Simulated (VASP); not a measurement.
# Counting the atoms in a cell of Cu₂Se

Cu₂Se in the cubic space group F4̄3m, a = 5.698 Å. Cell and atoms were relaxed with PBEsol in VASP.

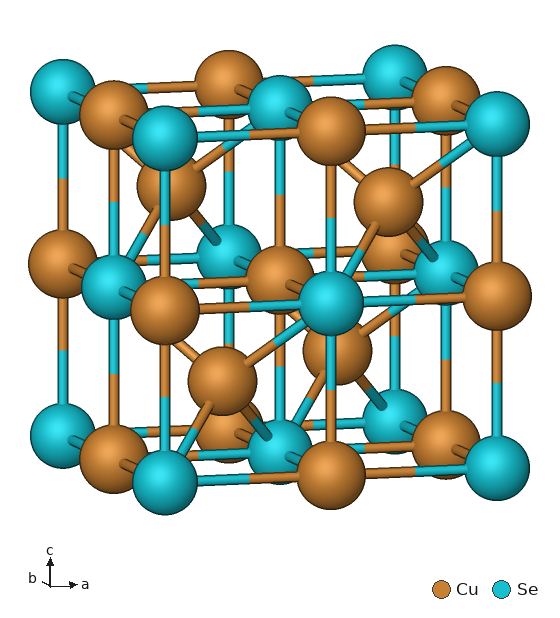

An atom on a face belongs half to this cell, one on an edge a quarter and one at a corner an eighth, since the neighbouring cells share it. That gives:

```
element        place  drawn  share of each  atoms
     Cu   on an edge     12            1/4      3
     Cu       inside      5              1      5
     Se  at a corner      8            1/8      1
     Se    on a face      6            1/2      3
```

So the cell holds 8 Cu and 4 Se, which is four formula units of Cu₂Se.

Its volume is 185.00 Å³ and the atoms in it weigh 824.25 u, so the density is 824.25 × 1.6605 / 185.00 = 7.40 g/cm³.

Cost of the run (VASP, cell relaxation, PBEsol, Cu2Se, 3 atoms, k-mesh 14×14×14, cutoff 520 eV): 35 s of wall time on 4 MPI ranks of Intel Xeon 6975P-C (Granite Rapids), shared host.
